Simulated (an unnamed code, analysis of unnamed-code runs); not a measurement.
# S_Zn in Al2ZnS4 (Fd-3m), charge 0

One charge state (0) of a antisite in Al2ZnS4 (Fd-3m), run in a cell of 56 host atoms with 1 Zn taken out and 1 S put in.

Calculated with the unnamed code; plane-wave PAW DFT, PBEsol; relaxation and single points of a defect supercell.

**1. The starting structure**

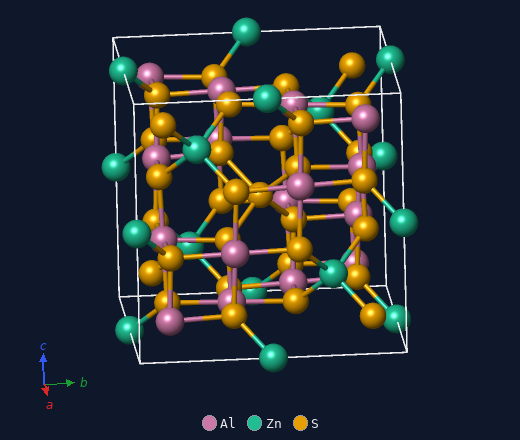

Start, viewed slightly off an axis; aluminium pink, zinc teal, sulfur orange. Some periodic images of atoms are drawn too.

The cell holds 56 atoms: 16 Al, 7 Zn and 33 S. Its edges and angles: a = 9.974 Å, b = 9.974 Å, c = 9.974 Å, α = 90.0°, β = 90.0°, γ = 90.0°. It derives from Al2ZnS4 (space group Fd-3m). Nearest the centre at fractional (0.750, 0.750, 0.250): S20 at 0.00 Å, S56 at 2.32 Å, S52 at 2.32 Å, S28 at 2.32 Å, S36 at 2.32 Å, Al15 at 4.13 Å, Al2 at 4.13 Å, Al3 at 4.13 Å.

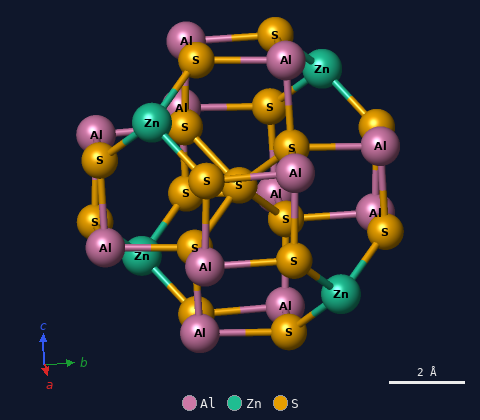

The atoms within 5 Å of the centre.

Screening for the image-charge correction: ε∞ = 6.54, ε0 = 11.03, from a response run on this crystal (DFPT, PBEsol) at that run's own cell.

The cell's shortest repeat is 10.0 Å.

**2. Relaxing the atoms, PBEsol**

Random displacements of about 0.05 Å break the site symmetry at the start, so that the relaxation can reach a distorted minimum if there is one. Forces are taken at the zone centre alone.

Contents of q0.relax_smeared/input.yaml:

```yaml
crystal:
  lattice:
    - [9.97351626, 0.0, 0.0]
    - [0.0, 9.97351626, 0.0]
    - [0.0, 0.0, 9.97351626]
  atoms:
    - { symbol: Al, position: [0.375, 0.375, 0.625] }
    - { symbol: Al, position: [0.375, 0.875, 0.125] }
    - { symbol: Al, position: [0.875, 0.375, 0.125] }
    - { symbol: Al, position: [0.875, 0.875, 0.625] }
    - { symbol: Al, position: [0.375, 0.125, 0.875] }
    - { symbol: Al, position: [0.375, 0.625, 0.375] }
    - { symbol: Al, position: [0.875, 0.125, 0.375] }
    - { symbol: Al, position: [0.875, 0.625, 0.875] }
    - { symbol: Al, position: [0.125, 0.125, 0.625] }
    - { symbol: Al, position: [0.125, 0.625, 0.125] }
    - { symbol: Al, position: [0.625, 0.125, 0.125] }
    - { symbol: Al, position: [0.625, 0.625, 0.625] }
    - { symbol: Al, position: [0.125, 0.375, 0.875] }
    - { symbol: Al, position: [0.125, 0.875, 0.375] }
    - { symbol: Al, position: [0.625, 0.375, 0.375] }
    - { symbol: Al, position: [0.625, 0.875, 0.875] }
    - { symbol: Zn, position: [0.25, 0.25, 0.25] }
    - { symbol: Zn, position: [0.25, 0.75, 0.75] }
    - { symbol: Zn, position: [0.75, 0.25, 0.75] }
    - { symbol: S, position: [0.75, 0.75, 0.25] }
    - { symbol: Zn, position: [0.0, 0.0, 0.0] }
    - { symbol: Zn, position: [0.0, 0.5, 0.5] }
    - { symbol: Zn, position: [0.5, 0.0, 0.5] }
    - { symbol: Zn, position: [0.5, 0.5, 0.0] }
    - { symbol: S, position: [0.38407402, 0.11592598, 0.11592598] }
    - { symbol: S, position: [0.38407402, 0.61592598, 0.61592598] }
    - { symbol: S, position: [0.88407402, 0.11592598, 0.61592598] }
    - { symbol: S, position: [0.88407402, 0.61592598, 0.11592598] }
    - { symbol: S, position: [0.36592598, 0.36592598, 0.86592598] }
    - { symbol: S, position: [0.36592598, 0.86592598, 0.36592598] }
    - { symbol: S, position: [0.86592598, 0.36592598, 0.36592598] }
    - { symbol: S, position: [0.86592598, 0.86592598, 0.86592598] }
    - { symbol: S, position: [0.38407402, 0.38407402, 0.38407402] }
    - { symbol: S, position: [0.38407402, 0.88407402, 0.88407402] }
    - { symbol: S, position: [0.88407402, 0.38407402, 0.88407402] }
    - { symbol: S, position: [0.88407402, 0.88407402, 0.38407402] }
    - { symbol: S, position: [0.36592598, 0.13407402, 0.63407402] }
    - { symbol: S, position: [0.36592598, 0.63407402, 0.13407402] }
    - { symbol: S, position: [0.86592598, 0.13407402, 0.13407402] }
    - { symbol: S, position: [0.86592598, 0.63407402, 0.63407402] }
    - { symbol: S, position: [0.13407402, 0.36592598, 0.63407402] }
    - { symbol: S, position: [0.13407402, 0.86592598, 0.13407402] }
    - { symbol: S, position: [0.63407402, 0.36592598, 0.13407402] }
    - { symbol: S, position: [0.63407402, 0.86592598, 0.63407402] }
    - { symbol: S, position: [0.13407402, 0.13407402, 0.86592598] }
    - { symbol: S, position: [0.13407402, 0.63407402, 0.36592598] }
    - { symbol: S, position: [0.63407402, 0.13407402, 0.36592598] }
    - { symbol: S, position: [0.63407402, 0.63407402, 0.86592598] }
    - { symbol: S, position: [0.11592598, 0.38407402, 0.11592598] }
    - { symbol: S, position: [0.11592598, 0.88407402, 0.61592598] }
    - { symbol: S, position: [0.61592598, 0.38407402, 0.61592598] }
    - { symbol: S, position: [0.61592598, 0.88407402, 0.11592598] }
    - { symbol: S, position: [0.11592598, 0.11592598, 0.38407402] }
    - { symbol: S, position: [0.11592598, 0.61592598, 0.88407402] }
    - { symbol: S, position: [0.61592598, 0.11592598, 0.88407402] }
    - { symbol: S, position: [0.61592598, 0.61592598, 0.38407402] }
  host:
    repeats: [1, 1, 1]
    atoms:
      - { symbol: Al, position: [0.375, 0.375, 0.625] }
      - { symbol: Al, position: [0.375, 0.875, 0.125] }
      # ... 54 more atoms of the perfect host
basis:
  ecutwfc: 420
  xc_grid: 2
hamiltonian:
  xc: pbesol
  pseudopotentials: { kind: paw, paw: { folder: soft_1 }, xc_functional: pbe }
kpoints:
  mp_grid: { grid: [1, 1, 1] }
scf:
  occupations: { method: fermi_dirac, width: 0.01 }
  max_iter: 60
output:
  forces: true
  charged_corrections:
    epsilon: 6.54
    static_epsilon: 11.03
    defect_position: [0.75, 0.75, 0.25]
relax:
  f_tol: 0.01
  max_steps: 80
  random_displacement: { amplitude: 0.05, seed: 9093 }
checkpoint:
  write: "../q0.relax_smeared.run"
  compress: false
  write_wavefunctions: true
  write_every: 100000
```

Command:

```
$ dft run input.yaml --threads 4 --pin off --max-ram 7536MiB --backend cpu --events-out ev --progress --plain --runs-dir out
```

Numbers of over 12 decimals in the logs are rounded to 6 here.

The log of the run:

```text
[... repeated set-up lines and file paths are left out, and long positions are rounded to six places ...]
Engine: dft, aarch64-unknown-linux-gnu
Pseudopotentials: kind: paw
Pseudopotential: Al, paw, valence charge 3, recommended cutoff 420 eV (normal), soft_1/Al.paw
Pseudopotential: Zn, paw, valence charge 12, recommended cutoff 420 eV (normal), soft_1/Zn.paw
Pseudopotential: S, paw, valence charge 6, recommended cutoff 420 eV (normal), soft_1/S.paw
Functional definition: PBEsol
  exchange = pbesol_x
  correlation = pbesol_c
Crystal: 56 atoms, lattice volume = 992.076 Å³
Basis set: ecut = 420 eV, 19381 PW (Γ), exchange–correlation on 144×144×144 points (8 copies of the dense FFT grid, shifted against one another)
Bands: 221, of which v1, the nominal top of the filled ones, is band 165 counted from 1 (164 counted from 0)
Symmetry: 1 space group operations
k-points: 1
Non-local potential: Al, projectors of the file, l = 0: 2, l = 1: 2, l = 2: 1
Non-local potential: Zn, projectors of the file, l = 0: 2, l = 1: 2, l = 2: 3, l = 3: 1
Non-local potential: S, projectors of the file, l = 0: 2, l = 1: 2, l = 2: 1
PAW form: soft (Blöchl's): semilocal exchange-correlation on the pseudo side does not see the compensation charge
PAW frozen core: Al, regenerated for the run's functional, and the local potential with it (the file was generated under x = pbe(κ = 0.804, μ = 0.219515), c = pbe(β = 0.066725))
PAW frozen core: Zn, regenerated for the run's functional, and the local potential with it (the file was generated under x = pbe(κ = 0.804, μ = 0.219515), c = pbe(β = 0.066725))
PAW frozen core: S, regenerated for the run's functional, and the local potential with it (the file was generated under x = pbe(κ = 0.804, μ = 0.219515), c = pbe(β = 0.066725))
PAW one-centre angular grid: Al, 110 points (default); XC on 64 Gauss nodes
PAW one-centre angular grid: Zn, 590 points (default); XC on 64 Gauss nodes
PAW one-centre angular grid: S, 110 points (default); XC on 64 Gauss nodes
Initial density: superposition of atomic densities (chi_scale 0.1, normalization cell, long waves kept (reshape's long-wave potential 0.38 eV rms))
Initial wavefunctions: pseudopotential atomic-orbital guess
Functional: x = pbesol(κ = 0.804, μ = 0.123457), c = pbesol(β = 0.046)
SCF iter   1: F=—  HF=-60623.947698 eV  |F-HF|=—  |Δ(HF+E_count)|=         —  Δρ=5.43e-2  dr2=5.48e1  ethr=3.10e-3  ⟨swp⟩=11.0  Hψ=1433  notcnv=0  defer=35
preconditioner: auto → Resta (q_TF=auto, 2.271 Å⁻¹)  ε∞=4.7  [insulator: Δε(μ)=0.058 eV  Ē_g=11.075 eV  σ=0.010 eV  W_gap=0.90  n_scr=178 (ndim 8)  ℏωp=21.4 eV  f_vac=0.000  D(μ)=21.21/eV (n_scr^D=122)  ε∞_Penn≈4.7]
SCF iter   2: F=—  HF=-60615.088304 eV  |F-HF|=—  |Δ(HF+E_count)|=    8.86e0  Δρ=2.24e-2  dr2=8.15e0  ethr=3.10e-3  ⟨swp⟩=3.0  Hψ=401  notcnv=0  defer=48
SCF iter   3: F=—  HF=-60613.336019 eV  |F-HF|=—  |Δ(HF+E_count)|=    1.75e0  Δρ=1.25e-2  dr2=1.39e0  ethr=2.47e-3  ⟨swp⟩=3.0  Hψ=398  notcnv=0  defer=50
SCF iter   4: F=—  HF=-60612.992225 eV  |F-HF|=—  |Δ(HF+E_count)|=   3.44e-1  Δρ=7.13e-3  dr2=4.67e-1  ethr=4.20e-4  ⟨swp⟩=3.0  Hψ=314  notcnv=0  defer=50
SCF iter   5: F=—  HF=-60613.025681 eV  |F-HF|=—  |Δ(HF+E_count)|=   3.35e-2  Δρ=8.66e-3  dr2=9.13e-1  ethr=1.42e-4  ⟨swp⟩=2.0  Hψ=426  notcnv=0  defer=50
SCF iter   6: F=—  HF=-60612.975642 eV  |F-HF|=—  |Δ(HF+E_count)|=   5.00e-2  Δρ=2.48e-3  dr2=5.98e-2  ethr=1.42e-4  ⟨swp⟩=2.0  Hψ=175  notcnv=0  defer=50
SCF iter   7: F=—  HF=-60612.971694 eV  |F-HF|=—  |Δ(HF+E_count)|=   3.95e-3  Δρ=8.30e-4  dr2=7.92e-3  ethr=1.81e-5  ⟨swp⟩=2.0  Hψ=178  notcnv=0  defer=50
SCF iter   8: F=—  HF=-60612.972591 eV  |F-HF|=—  |Δ(HF+E_count)|=   8.97e-4  Δρ=2.69e-4  dr2=7.46e-4  ethr=2.40e-6  ⟨swp⟩=2.0  Hψ=342  notcnv=0  defer=50
SCF iter   9: F=—  HF=-60612.974010 eV  |F-HF|=—  |Δ(HF+E_count)|=   1.42e-3  Δρ=1.65e-4  dr2=4.39e-4  ethr=2.26e-7  ⟨swp⟩=2.0  Hψ=336  notcnv=0  defer=50
SCF iter  10: F=—  HF=-60612.974097 eV  |F-HF|=—  |Δ(HF+E_count)|=   8.66e-5  Δρ=8.93e-5  dr2=1.37e-4  ethr=1.33e-7  ⟨swp⟩=2.0  Hψ=172  notcnv=0  defer=50
SCF iter  11: F=—  HF=-60612.974119 eV  |F-HF|=—  |Δ(HF+E_count)|=   2.26e-5  Δρ=2.66e-5  dr2=1.31e-5  ethr=4.17e-8  ⟨swp⟩=2.0  Hψ=214  notcnv=0  defer=50
SCF iter  12: F=-60612.974120 eV  HF=-60612.974122 eV  |F-HF|=1.72e-6  |Δ(HF+E_count)|=   2.60e-6  Δρ=1.68e-5  dr2=1.95e-6  ethr=7.58e-10  ⟨swp⟩=4.0  Hψ=860  notcnv=0
SCF 1 converged in 12 iterations: F = -60612.974120 eV  dr2 = 1.95e-6
  greatest PAW one-centre occupation: 0.984 electrons in one spin orbital (limit 2), on the Zn atom at site 17 (counted from 0), in its partial waves of l = 2
relax step   1: F+E_penalty+E_count = -60612.97412023 eV  Δ(F+E_penalty+E_count) = +0.000e0 eV  max|allowed force component| = 3.451e0 eV/Å  Δτ_max = 0.0000 Å  (12 SCF iters, dr2 threshold 2.50e-6 eV, accepted)
[... the SCF cycles and remarks between the steps are left out from here to the last step ...]
relax step   2: F+E_penalty+E_count = -60614.32565560 eV  Δ(F+E_penalty+E_count) = -1.352e0 eV  max|allowed force component| = 2.522e0 eV/Å  Δτ_max = 0.1947 Å  (6 SCF iters, dr2 threshold 1.00e-4 eV, accepted)
relax step   3: F+E_penalty+E_count = -60615.04153896 eV  Δ(F+E_penalty+E_count) = -7.159e-1 eV  max|allowed force component| = 1.058e0 eV/Å  Δτ_max = 0.1940 Å  (6 SCF iters, dr2 threshold 1.00e-4 eV, accepted)
relax step   4: F+E_penalty+E_count = -60615.36388492 eV  Δ(F+E_penalty+E_count) = -3.223e-1 eV  max|allowed force component| = 4.953e-1 eV/Å  Δτ_max = 0.1951 Å  (6 SCF iters, dr2 threshold 1.00e-4 eV, accepted)
relax step   5: F+E_penalty+E_count = -60615.44962395 eV  Δ(F+E_penalty+E_count) = -8.574e-2 eV  max|allowed force component| = 3.000e-1 eV/Å  Δτ_max = 0.1324 Å  (6 SCF iters, dr2 threshold 4.32e-5 eV, accepted)
relax step   6: F+E_penalty+E_count = -60615.47317119 eV  Δ(F+E_penalty+E_count) = -2.355e-2 eV  max|allowed force component| = 1.833e-1 eV/Å  Δτ_max = 0.1246 Å  (6 SCF iters, dr2 threshold 1.97e-5 eV, accepted)
relax step   7: F+E_penalty+E_count = -60615.48629919 eV  Δ(F+E_penalty+E_count) = -1.313e-2 eV  max|allowed force component| = 1.029e-1 eV/Å  Δτ_max = 0.0511 Å  (6 SCF iters, dr2 threshold 1.23e-5 eV, accepted)
relax step   8: F+E_penalty+E_count = -60615.49137694 eV  Δ(F+E_penalty+E_count) = -5.078e-3 eV  max|allowed force component| = 2.432e-2 eV/Å  Δτ_max = 0.0183 Å  (6 SCF iters, dr2 threshold 3.33e-6 eV, accepted)
SCF iter   1: F=—  HF=-60615.491094 eV  |F-HF|=—  |Δ(HF+E_count)|=         —  Δρ=2.60e-4  dr2=5.96e-4  ethr=1.66e-6  ⟨swp⟩=6.0  Hψ=663  notcnv=0  defer=50
SCF iter   2: F=—  HF=-60615.490970 eV  |F-HF|=—  |Δ(HF+E_count)|=   1.24e-4  Δρ=1.36e-4  dr2=1.12e-4  ethr=1.81e-7  ⟨swp⟩=2.0  Hψ=346  notcnv=0  defer=50
SCF iter   3: F=—  HF=-60615.490958 eV  |F-HF|=—  |Δ(HF+E_count)|=   1.18e-5  Δρ=2.82e-5  dr2=8.48e-6  ethr=3.40e-8  ⟨swp⟩=3.0  Hψ=304  notcnv=0  defer=50
SCF iter   4: F=—  HF=-60615.491858 eV  |F-HF|=—  |Δ(HF+E_count)|=   8.99e-4  Δρ=9.33e-6  dr2=8.09e-7  ethr=2.57e-9  ⟨swp⟩=2.0  Hψ=336  notcnv=0  defer=50
SCF iter   5: F=—  HF=-60615.491858 eV  |F-HF|=—  |Δ(HF+E_count)|=   9.37e-8  Δρ=8.97e-6  dr2=4.46e-7  ethr=3.03e-11  ⟨swp⟩=6.0  Hψ=890  notcnv=0
SCF iter   6: F=-60615.491858 eV  HF=-60615.491858 eV  |F-HF|=1.12e-8  |Δ(HF+E_count)|=   1.99e-7  Δρ=1.61e-6  dr2=2.65e-8  ethr=3.03e-11  ⟨swp⟩=4.0  Hψ=829  notcnv=0
SCF 9 converged in 6 iterations: F = -60615.491858 eV  dr2 = 2.65e-8
relax step   9: F+E_penalty+E_count = -60615.49185760 eV  Δ(F+E_penalty+E_count) = -4.807e-4 eV  max|allowed force component| = 4.022e-3 eV/Å  Δτ_max = 0.0066 Å  (6 SCF iters, accepted)
NSCF: frozen V_eff on 1 k-points
the band table was solved once a step of the walk had ended and its energy, with any forces and stress, was formed, with the checks that follow a solve (1122 applications of the Hamiltonian). They found nothing against the state; [...]
SCF converged after 6 iterations
Free energy (F): -60615.491858 eV
Harris-Foulkes:  -60615.491858 eV  (|F-HF|=1.12e-8)
Internal energy: -60615.491858 eV  (E = F + TS)
E sigma→0 (E₀):  -60615.491858 eV
Fermi energy:    7.344556 eV
--- Per-component energies (eV) ---
  E_band       = 294.322051
  E_kinetic    = 4964.430411
  E_local      = -20170.092470  (includes V_loc(G=0)·N_el)
  E_nonlocal   = 7034.076254
  E_hartree    = 7687.592575
  E_xc         = -4082.455086
  E_vxc        = -3601.832929  (∫ρ·V_xc dr)
  E_paw        = -39868.391141  (= ΣΔE_a)
  E_vpaw       = -3307.444584  (= ΣTr[D̂ρ^β])
  E_aug_tail   = -0.001693  (compensation charges beyond the density's cutoff)
  E_ewald      = -16188.582753
  E_core_change = 7.932045  (= ΣΔE_core)
  E_smearing   = -0.000000  (= −TS)
  E_closure    = 0.000000  (closes the sum)
  Σ components = -60615.491858   (vs F -60615.491858, Δ=0.00e0)
--- Forces (eV/Å), atoms counted from 1 ---
  atom   1  Al     0.00000402     0.00057227    -0.00178387
  atom   2  Al     0.00274619     0.00072450     0.00068463
  atom   3  Al     0.00240771    -0.00133285     0.00177959
  [... 4 atoms left out ...]
  atom   8  Al     0.00363301     0.00028261    -0.00002246
  [... 6 atoms left out ...]
  atom  15  Al     0.00091468     0.00011799    -0.00034619
  atom  16  Al     0.00154097    -0.00059793    -0.00005500
  [... 3 atoms left out ...]
  atom  20  S     -0.00202011     0.00016918    -0.00051102
  [... 7 atoms left out ...]
  atom  28  S     -0.00173376    -0.00171124    -0.00020937
  [... 7 atoms left out ...]
  atom  36  S      0.00099829     0.00068841     0.00145051
  [... 15 atoms left out ...]
  atom  52  S     -0.00402201    -0.00153904     0.00043689
  [... 3 atoms left out ...]
  atom  56  S     -0.00154564     0.00020033     0.00037291
  max |Σ_I F_I| component: 3.03e-5 eV/Å
--- Band table (eV) ---
  k-point 0: bands = ["-8.3527", "-7.4662", "-7.1168", "-7.1152", [... 213 left out ...] "13.4542", "13.4545", "13.5055", "13.5452"]
--- Relaxed structure (9 steps of the walk, 9 accepted, 0 SCFs on fresh bases) ---
  F+E_penalty+E_count = -60615.49185760 eV   max|allowed force component| = 4.022e-3 eV/Å
  atoms:
    - { symbol: Al, position: [0.376225, 0.375965, 0.625530] }
    - { symbol: Al, position: [0.369421, 0.876473, 0.124185] }
    - { symbol: Al, position: [0.876713, 0.369217, 0.124148] }
    [... 4 atoms left out ...]
    - { symbol: Al, position: [0.876670, 0.623830, 0.869401] }
    [... 6 atoms left out ...]
    - { symbol: Al, position: [0.624038, 0.369155, 0.376917] }
    - { symbol: Al, position: [0.624065, 0.876492, 0.869444] }
    [... 3 atoms left out ...]
    - { symbol: S, position: [0.708224, 0.707946, 0.208224] }
    [... 7 atoms left out ...]
    - { symbol: S, position: [0.889691, 0.610590, 0.110729] }
    [... 7 atoms left out ...]
    - { symbol: S, position: [0.888351, 0.888169, 0.388437] }
    [... 15 atoms left out ...]
    - { symbol: S, position: [0.610870, 0.889423, 0.110783] }
    [... 3 atoms left out ...]
    - { symbol: S, position: [0.610634, 0.610423, 0.389864] }
```

It took 46 s on 4 threads of Arm Neoverse V2, shared host; peak memory 1 GiB; 2.7 min of CPU time.

Step by step:

| step | energy less that of the first step (eV) | largest force component (eV/Å) |
| --- | --- | --- |
| 1 | 0.0000 | 3.4508 |
| 2 | -1.3515 | 2.5217 |
| 3 | -2.0674 | 1.0582 |
| 4 | -2.3898 | 0.4953 |
| 5 | -2.4755 | 0.3000 |
| 6 | -2.4991 | 0.1833 |
| 7 | -2.5122 | 0.1029 |
| 8 | -2.5173 | 0.0243 |
| 9 | -2.5177 | 0.0040 |

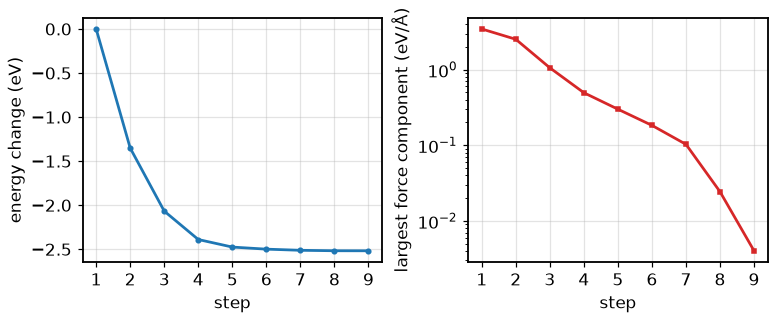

Energy and largest force along the relaxation.

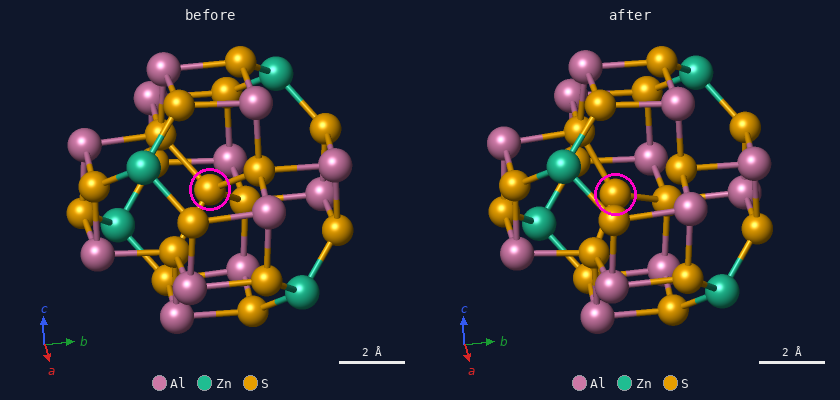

Before and after: the atoms that start within 5 Å of the centre. S20, which moves most, is ringed if it is among them.

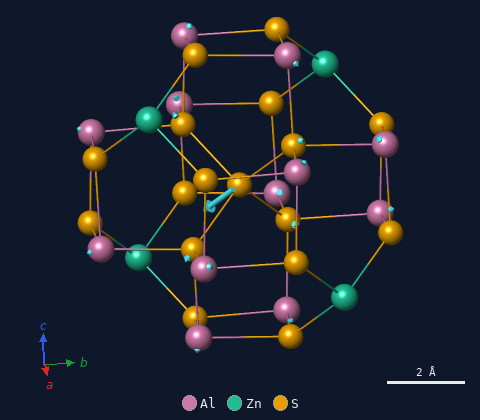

Displacements in the relaxation from the typed sites near the centre, exaggerated, the mean shift taken out; the longest in the cell stands for 0.72 Å.

The atoms that moved most (Å, from the sites as typed, ahead of the random displacement, the mean shift of all atoms taken out):

| atom | dx | dy | dz | length |
| --- | --- | --- | --- | --- |
| S20 | -0.417 | -0.417 | -0.418 | 0.722 |
| S56 | -0.053 | -0.052 | 0.057 | 0.094 |
| S28 | 0.056 | -0.051 | -0.053 | 0.092 |
| S52 | -0.050 | 0.056 | -0.052 | 0.091 |
| Al4 | 0.045 | 0.046 | -0.042 | 0.077 |
| Al14 | -0.042 | 0.046 | 0.045 | 0.076 |
| Al7 | 0.046 | -0.041 | 0.045 | 0.076 |
| Al11 | 0.029 | 0.063 | 0.028 | 0.075 |

The largest force component ends at 0.0040 eV/Å, within the tolerance of 0.01 eV/Å. The energy fell by 2.52 eV, counted from the randomly displaced start.

Neighbours of S20 at the end:

```
atom  distance (Å)
 S52         2.272
 S28         2.272
 S56         2.275
 S36         3.113
 S43         3.545
 S48         3.545
 S38         3.546
Zn24         3.585
```

[end of part 1 of 2]

[Logs are printed without paths, hosts, clocks, repeated set-up lines and the standing remarks that a program may print on its own settings, such as how far it seeks lower states.]

[Hosts, paths, dates, database ids (printed as entryN), source tags and the programs' standing remarks are cut or masked in the printed files.]

[A defect's name tells the site on which it was built; relaxed atoms can leave that site.]

[For some hosts the program warned that the k-mesh of the response run may be too coarse for force constants and the static dielectric constant; such warnings are not shown here.]
